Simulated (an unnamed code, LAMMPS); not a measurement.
# Settings and their price: free surface of ionic liquid triethylsulfonium formate with water at 340 K (81 atoms)

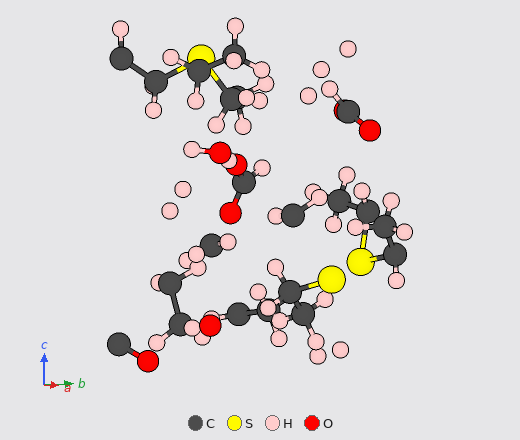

The cell (carbon dark grey, sulfur yellow, hydrogen pink, oxygen red). Bonds to atoms that aren't drawn are left out. Some periodic images of atoms are drawn too.

The cell holds 81 atoms: 21 C, 3 S, 50 H and 7 O. Cell: a = 8.574 Å, b = 8.574 Å, c = 21.346 Å, α = 90.0°, β = 90.0°, γ = 90.0°. 3 triethylsulfonium, 3 formate, 1 H2O placed at random, at 1.02 g/cm³, as a film with 10 Å of vacuum; overlaps pushed apart, then 10 ps at 390 K with MMFF94 bonds, angles, torsions, charges and radii (Halgren, J. Comput. Chem. 17, 490 (1996)) in harmonic and 12-6 forms; SPC/E water (Berendsen, Grigera and Straatsma, J. Phys. Chem. 91, 6269 (1987)); charges of ions scaled by 0.8. Snapshot after 30 ps at 340 K and fixed volume. Vacuum lies along c.

Geometry: as in the input.

Reference run: Kohn-Sham DFT, PBE+D4, PAW (set soft_2), plane waves (unnamed code), cutoff 420 eV, Γ point, fixed occupations.

* r.m.s. force component: 0.9481 eV/Å
* gap (highest filled to lowest empty level): 1.733 eV
* SCF cycles: 10
* time: 9.2 s on 4 threads of Intel Xeon Platinum 8488C (Sapphire Rapids), shared host

**Question.** The same geometry is run again with each of these changes. How far do the results move, and how long does each run take?
- cutoff 300 eV
- JTH PAW set (1380 eV)
- dispersion D3(BJ)
- support functions low
- functional PBEsol+D4
- scf.convergence.dr2_threshold = 0.0001, scf.occupations.method = "methfessel_paxton" and scf.occupations.width = 0.15

Differences are against the plane-wave reference (Kohn-Sham DFT, PBE+D4, PAW (set soft_2), plane waves), whose r.m.s. force component is 0.948 eV/Å. Energies are set beside the reference only for runs with its functional, potentials and electron count. Times are for 4 threads of Intel Xeon Platinum 8488C (Sapphire Rapids), shared host. The reference's time includes grids, which some other runs skip.

```csv
run,"Δ force, r.m.s. (meV/Å)",share of r.m.s. force (%),Δ energy (meV/atom),Δ gap (eV),cycles,time,host memory (GiB)
reference,-,-,-,-,10,9.2 s,1.4
cutoff 300 eV,72.7,7.67,95.9,0.0056,10,5.7 s,0.95
JTH PAW set (1380 eV),12.4,1.31,-,0.0029,12,86 s,7.6
dispersion D3(BJ),2.85,0.300,-,0,10,8.5 s,1.4
support functions low,6.52,0.688,-3.69,2.0e-4,16,79 s,2.8
functional PBEsol+D4,127,13.4,-,0.0226,10,8.6 s,1.4
"scf.convergence.dr2_threshold = 0.0001, scf.occupations.method = "methfessel_paxton" and scf.occupations.width = 0.15",0.259,0.0273,1.0e-4,2.0e-4,7,8.7 s,1.3
```

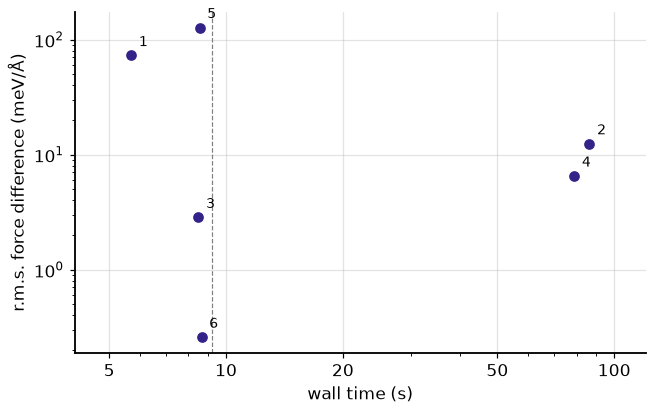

Force difference from the reference against wall time; the dashed line marks the reference's time. Points: 1 cutoff 300 eV; 2 JTH PAW set (1380 eV); 3 dispersion D3(BJ); 4 support functions low; 5 functional PBEsol+D4; 6 scf.convergence.dr2_threshold = 0.0001, scf.occupations.method = "methfessel_paxton" and scf.occupations.width = 0.15.

Among the changes of functional, dispersion, potentials or spin set against this reference, functional PBEsol+D4 moves the forces most, by 127 meV/Å r.m.s. (13 %). Among numerical settings the force difference runs from 0.26 meV/Å (scf.convergence.dr2_threshold = 0.0001, scf.occupations.method = "methfessel_paxton" and scf.occupations.width = 0.15) to 73 meV/Å (cutoff 300 eV). At 81 atoms the run with support functions low takes roughly 8.6 times the time of plane waves (whose run also made extra analyses, so the like-for-like ratio is larger), in 16 SCF cycles against 10. Differences between support functions and plane waves include what basis error the plane-wave run still has. The slab bears a dipole and has periodic images along its normal, so a spurious field crosses the vacuum.

[Logs are printed without paths, hosts, clocks, repeated set-up lines and the standing remarks that a program may print on its own settings, such as how far it seeks lower states.]

[Hosts, paths, dates, database ids (printed as entryN), source tags and the programs' standing remarks are cut or masked in the printed files.]

[The MMFF94 radii named for the starting cell were scaled by 0.96; in molecules described by MMFF94, hydrogen bound to N, O or S took a small fixed 12-6 site in their place.]
